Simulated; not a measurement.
**Te2Mo (layers cut from the bulk crystal): band gap by G0W0 on PBEsol**

How far does one-shot GW move the PBEsol gap of Te2Mo (layers cut from the bulk crystal)?

Method: PBEsol, then G0W0 on it, plane waves, PAW.

## (1) The structure

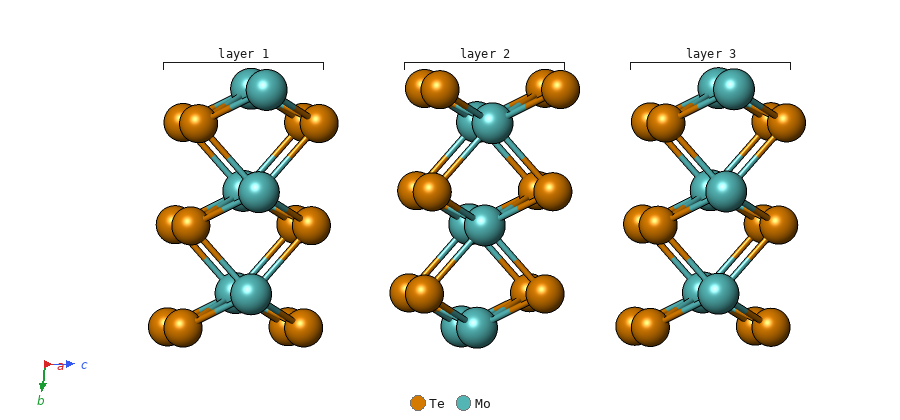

The cell as given, from the side, with the c axis across the page (tellurium orange, molybdenum teal). 2×3×1 cells are drawn.

The cell holds 9 atoms: 6 Te and 3 Mo. Cell: a = 3.518 Å, b = 3.518 Å, c = 62.400 Å, α = 90.0°, β = 90.0°, γ = 120.0°. It derives from Te2Mo. Regions: layer 1, 3 atoms (2 Te and 1 Mo); layer 2, 3 atoms (2 Te and 1 Mo); layer 3, 3 atoms (2 Te and 1 Mo). Vacuum lies along c.

As a file:

```cif
data_structure
_symmetry_space_group_name_H-M 'P 1'
_symmetry_Int_Tables_number 1
_cell_length_a 3.5182
_cell_length_b 3.5182
_cell_length_c 62.4000
_cell_angle_alpha 90.000
_cell_angle_beta 90.000
_cell_angle_gamma 120.000
_cell_volume 668.89
loop_
_atom_site_label
_atom_site_type_symbol
_atom_site_fract_x
_atom_site_fract_y
_atom_site_fract_z
_atom_site_occupancy
Te1 Te 0.33333 0.66667 0.35914 1
Mo2 Mo 0.66667 0.33333 0.38803 1
Te3 Te 0.33333 0.66667 0.41692 1
Te4 Te 0.66667 0.33333 0.47111 1
Mo5 Mo 0.33333 0.66667 0.50000 1
Te6 Te 0.66667 0.33333 0.52889 1
Te7 Te 0.33333 0.66667 0.58308 1
Mo8 Mo 0.66667 0.33333 0.61197 1
Te9 Te 0.33333 0.66667 0.64086 1
```

The start is a generated structure, not a measured one. At the settings of the band run the largest force is still 0.12 eV/Å. Spin-orbit coupling is left out unless a step names it. The default PAW set here is soft_2. Its files were made with PBE. The Coulomb interaction is cut off across the vacuum.

## (2) Relaxation

Gaps follow bond lengths, so the structure is brought to rest first.

This step: DFT, PBEsol-D3(BJ), plane waves, PAW.

input.yaml

```yaml
crystal:
  lattice:
    - [3.5182, 0.0, 0.0]
    - [-1.7591, 3.0468505756, 0.0]
    - [0.0, 0.0, 62.4]
  atoms:
    - { symbol: Te, position: [0.33333333, 0.66666667, 0.3591443225] }
    - { symbol: Mo, position: [0.66666667, 0.33333333, 0.388032051] }
    - { symbol: Te, position: [0.33333333, 0.66666667, 0.4169197795] }
    - { symbol: Te, position: [0.66666667, 0.33333333, 0.4711122715] }
    - { symbol: Mo, position: [0.33333333, 0.66666667, 0.5] }
    - { symbol: Te, position: [0.66666667, 0.33333333, 0.5288877285] }
    - { symbol: Te, position: [0.33333333, 0.66666667, 0.5830802205] }
    - { symbol: Mo, position: [0.66666667, 0.33333333, 0.611967949] }
    - { symbol: Te, position: [0.33333333, 0.66666667, 0.6408556775] }
  periodic: [true, true, false]
kpoints:
  mp_grid: { grid: [9, 9, 1] }
hamiltonian:
  xc: pbesol
  dispersion: d3bj
scf:
  occupations: { method: fermi_dirac, width: 0.02 }
relax:
  f_tol: 0.01
  max_steps: 100
  cell: {}
```

Started as:

```bash
dft run input.yaml --threads 32 --pin off --max-ram 129024MiB --backend cuda --events-out ev --progress --plain --runs-dir out --devices 1 --max-vram 157GiB  # rebuilt from the run's record
```

Numbers of over 12 decimals in the logs are rounded to 6 here.

What it wrote:

```text
The last accepted step is kept in <dir> (removed where the run ends without a failure and the disk answers)
GPUs: using 1 of 1 available (devices: 1).
Engine: dft, aarch64-unknown-linux-gnu
Pseudopotentials: kind: paw
Pseudopotential: Te, paw, valence charge 16, recommended cutoff 420 eV (normal), Te.paw
Pseudopotential: Mo, paw, valence charge 14, recommended cutoff 420 eV (normal), Mo.paw
Functional definition: PBEsol
  exchange = pbesol_x
  correlation = pbesol_c
[...]
Crystal: 9 atoms, lattice volume = 668.892 Å³
Basis set: ecut = 420 eV, 12995 PW (Γ), exchange–correlation on 48×48×864 points (8 copies of the dense FFT grid, shifted against one another)
Bands: 83, of which v1, the nominal top of the filled ones, is band 69 counted from 1 (68 counted from 0)
Symmetry: 12 space group operations
Space group: P-6m2 (ITA 187), of the structure as read, at distance tolerance 8.7e-5 Å
k-points: 12 of 81 (time reversal used)
Non-local potential: Te, projectors of the file, l = 0: 2, l = 1: 2, l = 2: 2, l = 3: 2
Non-local potential: Mo, projectors of the file, l = 0: 3, l = 1: 2, l = 2: 2, l = 3: 1
PAW form: soft (Blöchl's): semilocal exchange-correlation on the pseudo side does not see the compensation charge
PAW frozen core: Te, regenerated for the run's functional, and the local potential with it (the file was generated under x = pbe(κ = 0.804, μ = 0.219515), c = pbe(β = 0.066725))
PAW frozen core: Mo, regenerated for the run's functional, and the local potential with it (the file was generated under x = pbe(κ = 0.804, μ = 0.219515), c = pbe(β = 0.066725))
PAW one-centre angular grid: Te, 590 points (default); XC on 64 Gauss nodes
PAW one-centre angular grid: Mo, 590 points (default); XC on 64 Gauss nodes
Initial density: superposition of atomic densities (neutral atoms: chi_scale 0, normalization atom), corrected by the library's trained network
Initial wavefunctions: pseudopotential atomic-orbital guess
[...]
Functional: x = pbesol(κ = 0.804, μ = 0.123457), c = pbesol(β = 0.046)
SCF iter   1: F=—  HF=-56108.077965 eV  |F-HF|=—  |Δ(HF+E_count)|=         —  Δρ=3.23e-3  dr2=1.22e-1  ethr=1.77e-3  ⟨swp⟩=14.8  Hψ=6278  notcnv=0  defer=2
preconditioner: auto → Resta (q_TF=auto, 2.097 Å⁻¹)  ε∞=3.2  [insulator: Δε(μ)=0.874 eV  Ē_g=7.192 eV  σ=0.020 eV  W_gap=1.00  n_scr=82 (ndim 8)  ℏωp=10.6 eV  f_vac=0.657  D(μ)=0.00/eV (n_scr^D=0)  ε∞_Penn≈3.2  vacuum switching on, ρ_ref=3.8e-3 e/Å³]
SCF iter   2: F=—  HF=-56108.084927 eV  |F-HF|=—  |Δ(HF+E_count)|=   6.96e-3  Δρ=2.17e-3  dr2=1.99e-1  ethr=8.81e-5  ⟨swp⟩=4.3  Hψ=2126  notcnv=0  defer=76
[...]
SCF iter  10: F=-56108.075831 eV  HF=-56108.075831 eV  |F-HF|=3.39e-9  |Δ(HF+E_count)|=   8.34e-8  Δρ=1.82e-6  dr2=4.59e-8  ethr=7.25e-11  ⟨swp⟩=5.2  Hψ=4813  notcnv=0
SCF 1 converged in 10 iterations: F = -56108.075831 eV  dr2 = 4.59e-8
  greatest PAW one-centre occupation: 0.999 electrons in one spin orbital (limit 2), on the Mo atom at site 4 (counted from 0), in its partial waves of l = 0
relax step   1: F+E_penalty+E_count = -56108.07583130 eV  Δ(F+E_penalty+E_count) = +0.000e0 eV  max|allowed force component| = 2.499e-1 eV/Å  Δτ_max = 0.0000 Å  P = -9.277 N/m  Ω = 668.892 Å³  fix = [c, alpha, beta]  reactions: c +0.000 N/m  (10 SCF iters, dr2 threshold 1.00e-7 eV, accepted)
[...]
relax step   2: F+E_penalty+E_count = -56108.19101811 eV  Δ(F+E_penalty+E_count) = -1.152e-1 eV  max|allowed force component| = 2.013e-1 eV/Å  Δτ_max = 0.1974 Å  P = +8.484 N/m  Ω = 611.508 Å³  energy of the carried Pulay correction = +3.780e-3 eV  fix = [c, alpha, beta]  reactions: c +0.000 N/m  (10 SCF iters, dr2 threshold 9.00e-7 eV, accepted)
[...]
relax step   3: F+E_penalty+E_count = -56108.30756149 eV  Δ(F+E_penalty+E_count) = -1.165e-1 eV  max|allowed force component| = 1.163e-1 eV/Å  Δτ_max = 0.1908 Å  P = -0.875 N/m  Ω = 639.643 Å³  energy of the carried Pulay correction = +1.885e-3 eV  fix = [c, alpha, beta]  reactions: c +0.000 N/m  (10 SCF iters, dr2 threshold 9.00e-7 eV, accepted)
[...]
relax step   4: F+E_penalty+E_count = -56108.31034931 eV  Δ(F+E_penalty+E_count) = -2.788e-3 eV  max|allowed force component| = 1.155e-2 eV/Å  Δτ_max = 0.0168 Å  P = +0.044 N/m  Ω = 638.598 Å³  energy of the carried Pulay correction = +1.954e-3 eV  fix = [c, alpha, beta]  reactions: c +0.000 N/m  (7 SCF iters, dr2 threshold 8.45e-7 eV, accepted)
[...]
relax step   5: F+E_penalty+E_count = -56108.31040176 eV  Δ(F+E_penalty+E_count) = -5.245e-5 eV  max|allowed force component| = 1.421e-3 eV/Å  Δτ_max = 0.0056 Å  P = +0.002 N/m  Ω = 638.528 Å³  energy of the carried Pulay correction = +1.959e-3 eV  fix = [c, alpha, beta]  reactions: c +0.000 N/m  (8 SCF iters, dr2 threshold 8.33e-9 eV, accepted)
[...]
relax step   6: F+E_penalty+E_count = -56108.30841060 eV  Δ(F+E_penalty+E_count) = +1.991e-3 eV  max|allowed force component| = 1.395e-3 eV/Å  Δτ_max = 0.0000 Å  P = +0.003 N/m  Ω = 638.528 Å³  fix = [c, alpha, beta]  reactions: c +0.000 N/m  stress off target by 3.45e-3 N/m on what of the cell is left free  SCF on the basis re-selected at this cell (its energy is not comparable with the rows above)  (10 SCF iters)
basis re-selected at this cell: Δ(F+E_penalty+E_count) = +1.991e-3 eV, ΔP = +0.001 N/m vs the last step (what re-selecting the basis moved, of the pressure what is left beyond the Pulay correction that the steps carried, after the strain that the cell walked since its last selection, with what the two solves' SCF thresholds leave and, on support functions, any second-order correction that the steps lacked; it is no m [...]
SCF converged after 10 iterations
Free energy (F): -56108.308411 eV
Harris-Foulkes:  -56108.308411 eV  (|F-HF|=2.44e-9)
Internal energy: -56108.308411 eV  (E = F + TS)
E sigma→0 (E₀):  -56108.308411 eV
Fermi energy:    -4.267966 eV
--- Per-component energies (eV) ---
  E_band       = -4089.721119
  E_kinetic    = 2424.901832
  E_local      = -1535185.414295  (includes V_loc(G=0)·N_el)
  E_nonlocal   = -1408.322635
  E_hartree    = 767060.415624
  E_xc         = -1294.706795
  E_vxc        = -1320.119230  (∫ρ·V_xc dr)
  E_paw        = -36943.345966  (= ΣΔE_a)
  E_vpaw       = -2721.596157  (= ΣTr[D̂ρ^β])
  E_aug_tail   = -0.000971  (compensation charges beyond the density's cutoff)
  E_ewald      = 749239.741675
  E_disp       = -4.453668  (pairwise vdW)
  E_core_change = 2.876789  (= ΣΔE_core)
  E_smearing   = -0.000000  (= −TS)
  E_closure    = 0.000000  (closes the sum)
  Σ components = -56108.308411   (vs F -56108.308411, Δ=0.00e0)
--- Forces (eV/Å), atoms counted from 1 ---
  atom   1  Te    -0.00000000     0.00000000    -0.00016875
  atom   2  Mo     0.00000000    -0.00000000    -0.00139478
  atom   3  Te     0.00000000     0.00000000    -0.00006716
  atom   4  Te     0.00000000    -0.00000000     0.00004883
  atom   5  Mo     0.00000000     0.00000000     0.00000000
  atom   6  Te     0.00000000    -0.00000000    -0.00004883
  atom   7  Te     0.00000000     0.00000000     0.00006716
  atom   8  Mo     0.00000000    -0.00000000     0.00139478
  atom   9  Te    -0.00000000     0.00000000     0.00016875
  max |Σ_I F_I| component: 2.78e-17 eV/Å
--- 2D stress c σ (N/m, compression-positive) ---
        0.003451       0.000000       0.000000
        0.000000       0.003451       0.000000
        0.000000       0.000000       0.000000
  P = ½ c Tr σ = 0.0035 N/m
--- Band table (eV; the first three rows and the last of 12) ---
[... rows of the band table ...]
  the weakly bound empty levels are not read free of the cell's end (no_gap_told)
--- Relaxed structure (5 steps of the walk, 5 accepted, 1 SCFs on fresh bases) ---
  F+E_penalty+E_count = -56108.30841060 eV   max|allowed force component| = 1.395e-3 eV/Å   (the final SCF, on the basis selected at the relaxed cell)
  cell:  # Å, volume = 638.5281 Å³
    - [3.437418, 0, 0.0]
    - [-1.718709, 2.976892, 0.0]
    - [0.0, 0.0, 62.4]
  atoms:
    - { symbol: Te, position: [0.333333, 0.666667, 0.364080] }
    - { symbol: Mo, position: [0.666667, 0.333333, 0.393163] }
    - { symbol: Te, position: [0.333333, 0.666667, 0.422308] }
    - { symbol: Te, position: [0.666667, 0.333333, 0.470924] }
    - { symbol: Mo, position: [0.333333, 0.666667, 0.500000] }
    - { symbol: Te, position: [0.666667, 0.333333, 0.529076] }
    - { symbol: Te, position: [0.333333, 0.666667, 0.577692] }
    - { symbol: Mo, position: [0.666667, 0.333333, 0.606837] }
    - { symbol: Te, position: [0.333333, 0.666667, 0.635920] }
```

The job ended after 3.9 s (1 × NVIDIA GB200 with 32 threads of Arm Neoverse V2, shared host; peak memory 1.2 GiB).

Step by step:

```tsv
step	energy less that of the first step (eV)	largest force component (eV/Å)	volume (Å³)
1	0.0000	0.2499	668.89
2	-0.1152	0.2013	611.51
3	-0.2317	0.1163	639.64
4	-0.2345	0.0115	638.60
5	-0.2346	0.0014	638.53
6*	-0.2326	0.0014	638.53
```

Relaxation steps marked * repeat the geometry before them on a plane-wave basis chosen anew for their cell, so energy and pressure can jump there.

The run keeps the 12 symmetry operations that it works with, so distortions that break them were not tested.

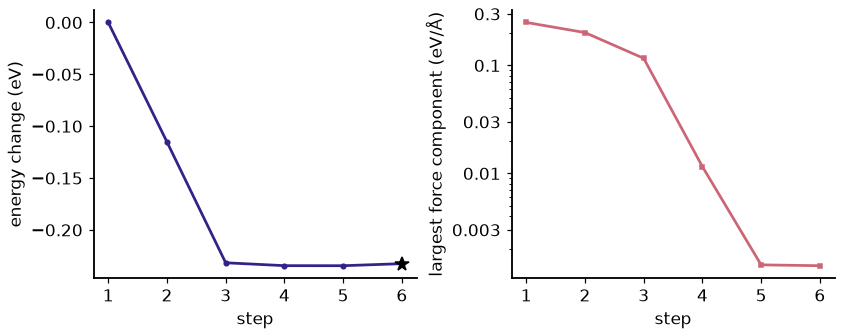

Energy and largest force along the relaxation. Stars mark steps on a basis chosen anew.

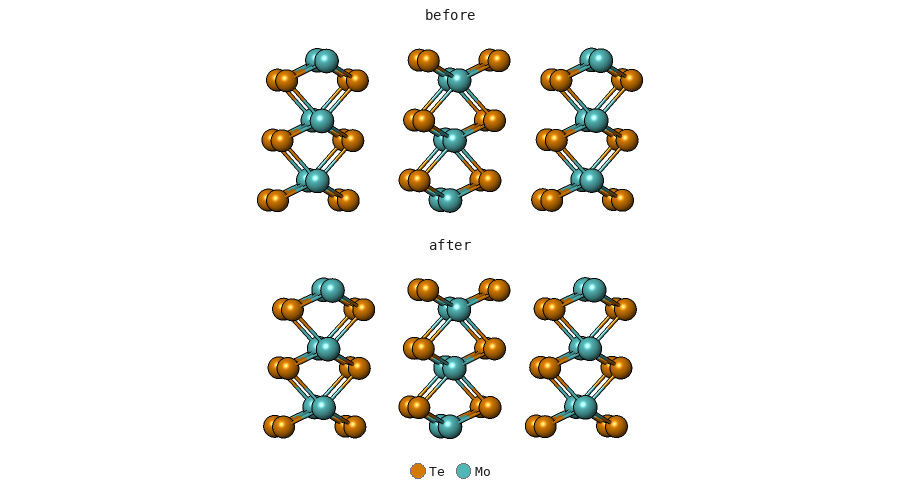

The structure before and after the relaxation, drawn at the same scale.

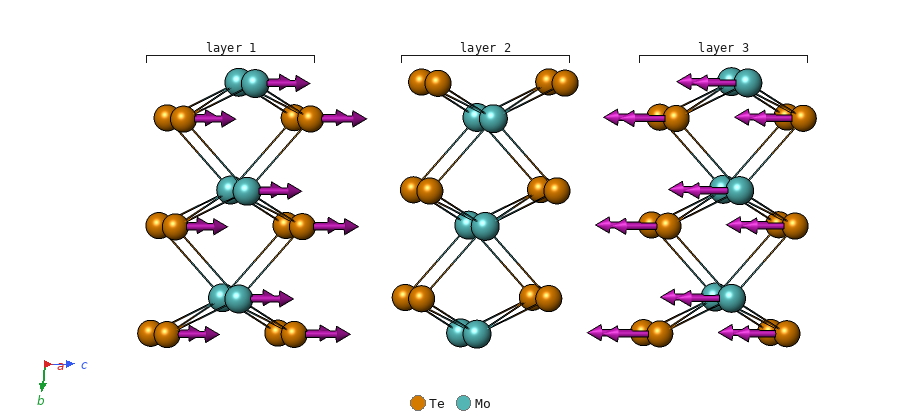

Displacements in the relaxation, exaggerated, measured against the changing cell; the longest in the cell stands for 0.34 Å. 2×3×1 cells are drawn.

```tsv
cell as run	before	after	change
a (Å)	3.518	3.437	-2.3 %
b (Å)	3.518	3.437	-2.3 %
```

The atoms that moved most (Å, along periodic axes as changes of fractional coordinates times the final cell, across vacuum about the mean position):

```tsv
atom	dx	dy	dz	length
Te7	0.000	0.000	-0.336	0.336
Te3	0.000	0.000	0.336	0.336
Mo8	0.000	0.000	-0.320	0.320
Mo2	0.000	0.000	0.320	0.320
Te1	0.000	0.000	0.308	0.308
Te9	0.000	0.000	-0.308	0.308
Te4	0.000	0.000	-0.012	0.012
Te6	0.000	0.000	0.012	0.012
```

The relaxed structure:

```cif
data_structure
_symmetry_space_group_name_H-M 'P 1'
_symmetry_Int_Tables_number 1
_cell_length_a 3.4374
_cell_length_b 3.4374
_cell_length_c 62.4000
_cell_angle_alpha 90.000
_cell_angle_beta 90.000
_cell_angle_gamma 120.000
_cell_volume 638.53
loop_
_atom_site_label
_atom_site_type_symbol
_atom_site_fract_x
_atom_site_fract_y
_atom_site_fract_z
_atom_site_occupancy
Te1 Te 0.33333 0.66667 0.36408 1
Mo2 Mo 0.66667 0.33333 0.39316 1
Te3 Te 0.33333 0.66667 0.42231 1
Te4 Te 0.66667 0.33333 0.47092 1
Mo5 Mo 0.33333 0.66667 0.50000 1
Te6 Te 0.66667 0.33333 0.52908 1
Te7 Te 0.33333 0.66667 0.57769 1
Mo8 Mo 0.66667 0.33333 0.60684 1
Te9 Te 0.33333 0.66667 0.63592 1
```

## (3) Bands along the symmetry lines

Levels along a band path, at the cheap level, show where the edges lie and whether the meshes to come will hold them.

This step: DFT, PBEsol, plane waves, PAW.

The cell differs from the one that the last finished run ended in (c 62.400 → 57.100 Å).

input.yaml

```yaml
crystal:
  lattice:
    - [3.4374183584, 0.0, 0.0]
    - [-1.7187091792, 2.9768916218, 0.0]
    - [0.0, 0.0, 57.1]
  atoms:
    - { symbol: Te, position: [0.3333333333, 0.6666666667, 0.351464236] }
    - { symbol: Mo, position: [0.6666666667, 0.3333333333, 0.3832459711] }
    - { symbol: Te, position: [0.3333333333, 0.6666666667, 0.4150962084] }
    - { symbol: Te, position: [0.6666666667, 0.3333333333, 0.4682248637] }
    - { symbol: Mo, position: [0.3333333333, 0.6666666667, 0.5] }
    - { symbol: Te, position: [0.6666666667, 0.3333333333, 0.5317751363] }
    - { symbol: Te, position: [0.3333333333, 0.6666666667, 0.5849037916] }
    - { symbol: Mo, position: [0.6666666667, 0.3333333333, 0.6167540289] }
    - { symbol: Te, position: [0.3333333333, 0.6666666667, 0.648535764] }
  periodic: [true, true, false]
kpoints:
  mp_grid: { grid: [6, 6, 1] }
  band_path:
    path:
      - [0, 0, 0]
      - [0.5, 0, 0]
      - [0.3333333333333, 0.3333333333333, 0]
      - [0, 0, 0]
    npoints: 6
hamiltonian:
  xc: pbesol
scf:
  occupations: { method: fermi_dirac, width: 0.02 }
  n_extra_bands: 7
output:
  eigenvalues: true
  forces: true
  stress: true
```

What it wrote:

```text
[...]
GPUs: using 1 of 1 available (devices: 1).
[...]
device memory: the entry about to start is reckoned to put 13.9 GiB on a device that reports 182.5 GiB free (of which the cap on the GPU budget leaves the run 157.0 GiB)
GPU FFT provider: cuFFT
GPU libraries: cuBLAS 13.8.1, cuFFT 12.4.0, cuSOLVER 12.3.2
GPU matrix products: emulated (plane waves: as basis.precision tells), large ones in fixed point in workspaces of 1.00 GiB
Crystal: 9 atoms, lattice volume = 584.294 Å³
Basis set: ecut = 420 eV, 11351 PW (Γ), exchange–correlation on 48×48×768 points (8 copies of the dense FFT grid, shifted against one another)
Bands: 76, of which v1, the nominal top of the filled ones, is band 69 counted from 1 (68 counted from 0)
Symmetry: 12 space group operations
[...]
k-points: 7 of 36 (time reversal used)
[...]
GPU buffer pool allocated for 221184 grid points (all kernels)
GPU transforms: local potential and band sums: pruned to the plane-wave sphere, on 24×24×384
[...]
SCF iter   1: F=—  HF=-56103.863412 eV  |F-HF|=—  |Δ(HF+E_count)|=         —  Δρ=3.75e-3  dr2=1.70e-1  ethr=1.77e-3  ⟨swp⟩=12.6  Hψ=3236  notcnv=0
[...]
SCF iter  10: F=-56103.855407 eV  HF=-56103.855407 eV  |F-HF|=2.41e-8  |Δ(HF+E_count)|=   1.50e-7  Δρ=1.80e-6  dr2=4.39e-8  ethr=7.25e-11  ⟨swp⟩=17.1  Hψ=3311  notcnv=0
SCF 1 converged in 10 iterations: F = -56103.855407 eV  dr2 = 4.39e-8
[...]
NSCF: frozen V_eff on 19 k-points
SCF converged after 10 iterations
Free energy (F): -56103.855407 eV
[...]
Internal energy: -56103.855407 eV  (E = F + TS)
E sigma→0 (E₀):  -56103.855407 eV
Fermi energy:    -4.255396 eV
[...]
--- Forces (eV/Å), atoms counted from 1 ---
  atom   1  Te     0.00000000     0.00000000    -0.11963984
  atom   2  Mo     0.00000000    -0.00000000    -0.08808253
  atom   3  Te    -0.00000000     0.00000000    -0.04547611
  atom   4  Te     0.00000000    -0.00000000     0.00882412
  atom   5  Mo     0.00000000     0.00000000     0.00000000
  atom   6  Te     0.00000000    -0.00000000    -0.00882412
  atom   7  Te    -0.00000000     0.00000000     0.04547611
  atom   8  Mo     0.00000000    -0.00000000     0.08808253
  atom   9  Te     0.00000000     0.00000000     0.11963984
  max |Σ_I F_I| component: 4.63e-17 eV/Å
--- 2D stress c σ (N/m, compression-positive) ---
        7.268533       0.000000       0.000000
        0.000000       7.268533       0.000000
        0.000000       0.000000       0.000000
  P = ½ c Tr σ = 7.2685 N/m
--- Band table (eV; the first three rows and the last of 7) ---
[... rows of the band table ...]
  ° read free of the cell's end (the report's vacuum.weakly_bound_levels)
```

The job ended after 1.9 s (1 × NVIDIA GB200 with 32 threads; peak memory 1.2 GiB; 6.6 s of CPU time).

In the SCF lines HF is the Harris–Foulkes energy and dr2 the Hartree energy of the density residual, in eV; the loop may stop once dr2 is under the threshold and the program's other checks hold. Hψ counts applications of the Hamiltonian.

This step gave:

| Property | Result |
| --- | --- |
| filled bands | 69 |
| gap | 0.6275 eV |
| valence top at | k = (0.083, 0.000, 0.000) |
| conduction bottom at | k = (0.222, 0.222, 0.000) |
| least direct gap | 1.093 eV |
| cell height | 57.10 Å |
| thickness between outer atoms | 16.96 Å |
| ionisation potential (top face) | 4.563 eV |
| electron affinity (top face) | 3.936 eV |

The gap is indirect, with the least direct gap 0.47 eV higher.

The electronic bands at the labelled points (eV, zero at the top of the highest nominally filled band):

```tsv
point	band 66	band 67	band 68	band 69	band 70	band 71	band 72	band 73
Γ	-1.07	-1.07	-0.02	-0.02	2.94	2.94	3.00	3.00
M	-1.19	-0.66	-0.43	-0.26	1.30	1.34	1.37	1.41
K	-2.05	-0.53	-0.38	-0.22	0.88	1.01	1.01	1.02
Γ	-1.07	-1.07	-0.02	-0.02	2.94	2.94	3.00	3.00
```

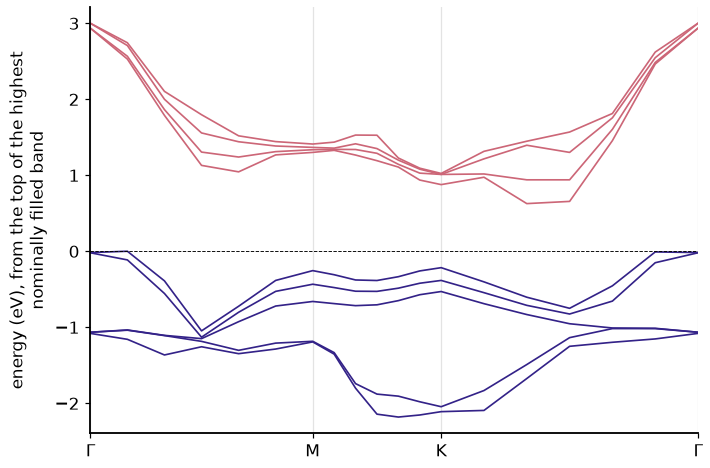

Electronic bands along the path; lines of filled and empty bands in two colours.

(Part 1 of 2 ends here.)

[Paths, hosts, dates, memory and timing lines, banners, echoed tables and standing remarks are left out of the program output.]

[Logs are printed without paths, hosts, clocks, repeated set-up lines and the standing remarks that a program may print on its own settings, such as how far it seeks lower states.]

[Runs of the session that timed out or met a known fault of the program may be left out.]

[Cells called generated may have been cut or substituted from an entry of the Crystallography Open Database or the Materials Project.]

[Hosts, paths, dates, database ids (printed as entryN), source tags and the programs' standing remarks are cut or masked in the printed files.]
